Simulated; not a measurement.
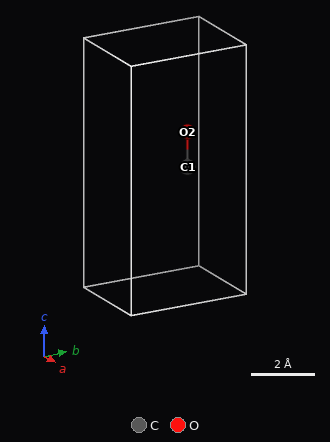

**Figure 1.** The input geometry (ball-and-stick view of the cell of the calculation, with the vacuum cut short, seen slightly off an axis; atoms are numbered from 1 in the order of the input). An atom can appear more than once, as a periodic image.

## CO: single-point calculation

The run: single-point calculation of CO (molecule in a box, 2 atoms in the cell). Method and program: DFT PBE+D3(BJ), scalar-relativistic, plane waves, PAW, no spin polarisation.

The structure derives from an entry of the Crystallography Open Database. It belongs to a series of runs on one base structure; here: the molecular layer at its places in the relaxed adsorbed structure. Figures and captions count atoms from 1; the log counts them from 0 in places.

## What the program printed
```
Engine: dft, aarch64-unknown-linux-gnu
Pseudopotentials: kind: paw
Pseudopotential: C, paw, valence charge 4, recommended cutoff 420 eV (normal), C.paw
Pseudopotential: O, paw, valence charge 6, recommended cutoff 420 eV (normal), O.paw
Functional definition: PBE
  parameter kappa = 0.804
  parameter beta = 0.06672455060314922
  exchange = pbe_x(kappa = kappa, mu = beta*pi^2/3)
  correlation = pbe_c(beta = beta)
Crystal: 2 atoms, lattice volume = 633.975 Å³
Basis set: ecut = 420 eV, 12271 PW (Γ), exchange–correlation on 80×80×360 points (8 copies of the dense FFT grid, shifted against one another)
Bands: 9, of which v1, the nominal top of the filled ones, is band 5 counted from 1 (4 counted from 0)
Symmetry: 1 space group operations
Space group: P1 (ITA 1), of the structure as read, at distance tolerance 8.6e-5 Å
k-points: 10 of 16 (time reversal used)
Non-local potential: C, projectors of the file, l = 0: 2, l = 1: 2, l = 2: 1
Non-local potential: O, projectors of the file, l = 0: 2, l = 1: 2, l = 2: 1
PAW form: soft (Blöchl's): semilocal exchange-correlation on the pseudo side does not see the compensation charge
PAW one-centre angular grid: C, 110 points (default); XC on 64 Gauss nodes
PAW one-centre angular grid: O, 110 points (default); XC on 64 Gauss nodes
Initial density: superposition of atomic densities (neutral atoms: chi_scale 0, normalization atom), corrected by the library's trained network
Initial wavefunctions: pseudopotential atomic-orbital guess
Functional: x = pbe(κ = 0.804, μ = 0.2195149727645171), c = pbe(β = 0.06672455060314922)
SCF iter   1: F=—  HF=-816.595882 eV  |F-HF|=—  |Δ(HF+E_count)|=         —  Δρ=1.96e-3  dr2=2.58e-2  ethr=1.77e-3  p=-0.032 e·Å  D=-9.15e-3 V/Å  ΔV_dip=0.23 eV  dr2_dipole=1.36e-3  V_vac-E_F(+/−)=6.06/5.83 eV  ⟨swp⟩=5.6  Hψ=668  notcnv=0
efield: sawtooth ramp at fractional position 0.1526 (placed from the atoms, in the widest stretch of the axis that holds none; the zero of the levels goes with the place), width 0.0400; the density the first Hamiltonian is built on has a dipole p = -0.032 e·Å; the dipole correction subtracts the counter field D = -9.15e-3 V/Å, which shifts the + side's vacuum level by +0.23 eV against the − side's; the planar-averaged density in the ramp window peaks in size at 8.9e-7 e/Å³
preconditioner: auto → none  [insulator: Δε(μ)=6.642 eV  Ē_g=10.602 eV  σ=0.100 eV  W_gap=1.00  n_scr=16 (ndim 8)  ℏωp=4.2 eV  f_vac=0.876  D(μ)=0.00/eV (n_scr^D=0)  ε∞_Penn≈1.2]
SCF iter   2: F=—  HF=-816.602168 eV  |F-HF|=—  |Δ(HF+E_count)|=   6.29e-3  Δρ=2.42e-3  dr2=3.76e-2  ethr=2.58e-4  p=0.017 e·Å  D=4.80e-3 V/Å  ΔV_dip=-0.12 eV  dr2_dipole=2.43e-4  V_vac-E_F(+/−)=5.87/5.99 eV  ⟨swp⟩=2.0  Hψ=260  notcnv=0
SCF iter   3: F=—  HF=-816.594893 eV  |F-HF|=—  |Δ(HF+E_count)|=   7.28e-3  Δρ=3.96e-4  dr2=6.73e-4  ethr=2.58e-4  p=0.004 e·Å  D=1.10e-3 V/Å  ΔV_dip=-0.03 eV  dr2_dipole=5.95e-5  V_vac-E_F(+/−)=5.95/5.97 eV  ⟨swp⟩=3.0  Hψ=160  notcnv=0
SCF iter   4: F=—  HF=-816.596056 eV  |F-HF|=—  |Δ(HF+E_count)|=   1.16e-3  Δρ=6.66e-5  dr2=1.36e-5  ethr=6.73e-6  p=0.021 e·Å  D=6.04e-3 V/Å  ΔV_dip=-0.15 eV  dr2_dipole=3.71e-7  V_vac-E_F(+/−)=5.89/6.04 eV  ⟨swp⟩=3.0  Hψ=170  notcnv=0
SCF iter   5: F=—  HF=-816.596140 eV  |F-HF|=—  |Δ(HF+E_count)|=   8.32e-5  Δρ=2.15e-5  dr2=1.27e-6  ethr=1.36e-7  p=0.022 e·Å  D=6.39e-3 V/Å  ΔV_dip=-0.16 eV  dr2_dipole=1.47e-8  V_vac-E_F(+/−)=5.88/6.04 eV  ⟨swp⟩=3.0  Hψ=140  notcnv=0
SCF iter   6: F=-816.596150 eV  HF=-816.596150 eV  |F-HF|=2.16e-8  |Δ(HF+E_count)|=   1.02e-5  Δρ=2.62e-6  dr2=2.77e-8  ethr=1.00e-9  p=0.023 e·Å  D=6.49e-3 V/Å  ΔV_dip=-0.16 eV  dr2_dipole=3.97e-10  V_vac-E_F(+/−)=5.88/6.04 eV  ⟨swp⟩=9.6  Hψ=652  notcnv=0
SCF 1 converged in 6 iterations: F = -816.596150 eV  dr2 = 2.77e-8
  greatest PAW one-centre occupation: 0.893 electrons in one spin orbital (limit 2), on the O atom at site 1 (counted from 0), in its partial waves of l = 0
```

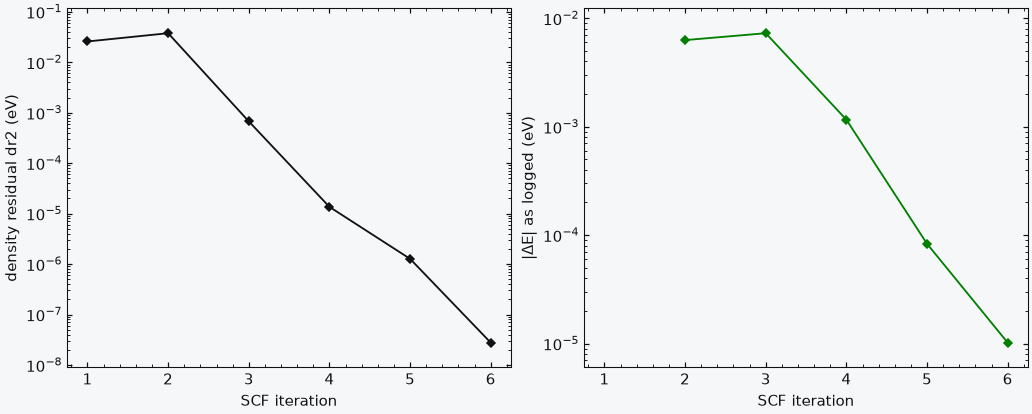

**Figure 2.** Convergence of the self-consistent field: density residual dr2 and size of the energy change against the SCF iteration. The residual falls almost steadily, with no more than small rises.

```
SCF converged after 6 iterations
Free energy (F): -816.596150 eV
Harris-Foulkes:  -816.596150 eV  (|F-HF|=2.16e-8)
Internal energy: -816.596150 eV  (E = F + TS)
E sigma→0 (E₀):  -816.596150 eV
Fermi energy:    -5.599893 eV
Dipole field:    D = 0.006474 V/Å  (p = 0.022681 e·Å, saw-weighted, corrected)
Work function:   Φ+ = 5.8796 eV   Φ− = 6.0424 eV
Levels:          The Fermi level and band energies are counted from a zero that moves with the ramp; work functions are not
--- Per-component energies (eV) ---
  E_band       = -148.973837
  E_kinetic    = 251.505563
  E_local      = -2207.973248  (includes V_loc(G=0)·N_el)
  E_nonlocal   = 77.360059
  E_hartree    = 959.012111
  E_xc         = -116.921893
  E_vxc        = -146.787436  (∫ρ·V_xc dr)
  E_paw        = -256.249759  (= ΣΔE_a)
  E_vpaw       = -41.094696  (= ΣTr[D̂ρ^β])
  E_aug_tail   = 0.002422  (compensation charges beyond the density's cutoff)
  E_efield     = 0.000073  (sawtooth field / dipole correction)
  E_vefield    = -0.007357  (∫n·V_field dr)
  E_ewald      = 476.687929
  E_disp       = -0.019407  (pairwise vdW)
  E_smearing   = -0.000000  (= −TS)
  E_closure    = -0.000000  (closes the sum)
  Σ components = -816.596150   (vs F -816.596150, Δ=0.00e0)
--- Forces (eV/Å), atoms counted from 1 ---
  atom   1  C     -0.00031909     0.00111936     2.48945631
  atom   2  O      0.00030550    -0.00112323    -2.48939243
  max |Σ_I F_I| component: 6.39e-5 eV/Å
--- Band table (eV; the first three rows and the last of 10) ---
  k-point 0: bands = ["-28.7329", "-13.9820", "-11.4113", "-11.4113", "-8.9586", "-2.0100", "-2.0100", "-0.5630", "0.1612"]
  k-point 1: bands = ["-28.7328", "-13.9805", "-11.4257", "-11.4149", "-8.9363", "-2.1625", "-2.0350", "-0.1203", "0.6184"]
  k-point 2: bands = ["-28.7326", "-13.9791", "-11.4396", "-11.4182", "-8.9141", "-2.2873", "-2.0596", "0.9005", "1.2444"]
  k-point 9: bands = ["-28.7326", "-13.9791", "-11.4396", "-11.4182", "-8.9141", "-2.2873", "-2.0596", "0.9005", "1.2444"]
```

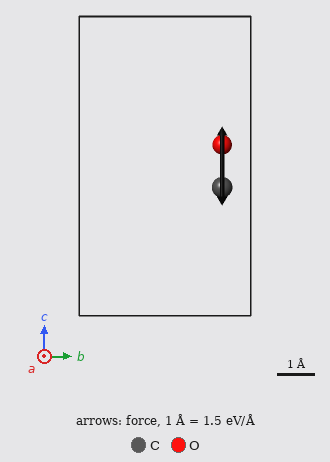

**Figure 3.** Forces on the atoms as black arrows (ball-and-stick view of the cell of the calculation, with the vacuum cut short, along the a axis; atoms are numbered from 1 in the order of the input). The largest act on C1 (2.49 eV/Å); O2 (2.49 eV/Å). The geometry is not a stationary point of this energy.

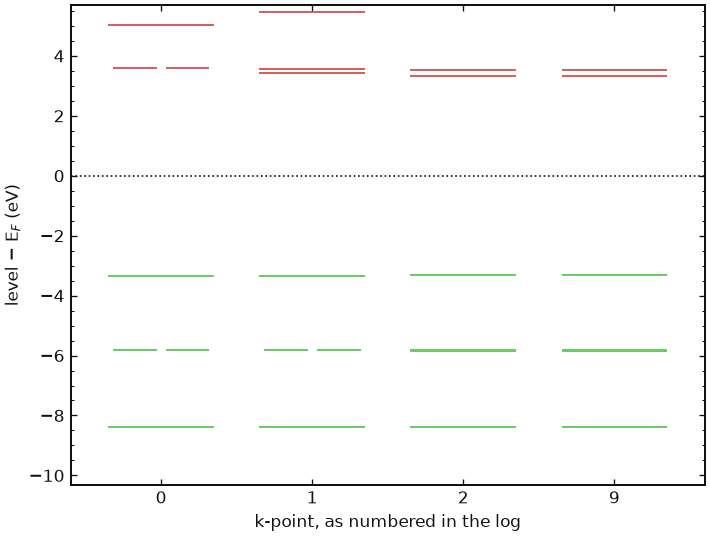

**Figure 4.** Kohn–Sham levels near the Fermi level (dotted) at the few k-points that the log prints; levels within 0.02 eV of each other stand side by side. Among these points the highest filled and lowest empty levels are 6.63 eV apart, which is the gap on the mesh.

This output came from the following input.

## Input
```yaml
crystal:
  lattice:
    - [5.3951895485, 0.0, 0.0]
    - [-2.6975947742, 4.6723712072, 0.0]
    - [0.0, 0.0, 25.1494269945]
  atoms:
    - { symbol: C, position: [0.166597666, 0.8334818014, 0.6495169201] }
    - { symbol: O, position: [0.1666270655, 0.8335949843, 0.69560785] }
basis:
  ecutwfc: 420
kpoints:
  mp_grid: { grid: [4, 4, 1] }
hamiltonian:
  xc: pbe
  dispersion: d3bj
scf:
  occupations: { method: gaussian, width: 0.1 }
output:
  forces: true
  eigenvalues: true
  write_density: true
  volumetric_format: npy
efield:
  axis: 3
  dipole_correction: true
  ramp_width: 0.04
```

Launched with:
```bash
dft run input.yaml --threads 8 --pin off --max-ram 20480MiB --backend cpu --events-out ev --progress --plain --runs-dir out
```

## Results in brief

```tsv
quantity	value
outcome	converged
electrons treated	10
free energy	−816.5961 eV
Fermi energy	−5.600 eV
gap on the k-point mesh	6.63 eV
largest force (length of the vector)	2.489 eV/Å
hardware	8 threads of Arm Neoverse V2, 24 GiB of memory available, shared host
wall time	1 s (CPU time 6.6 s)
peak memory	0.88 GiB
```
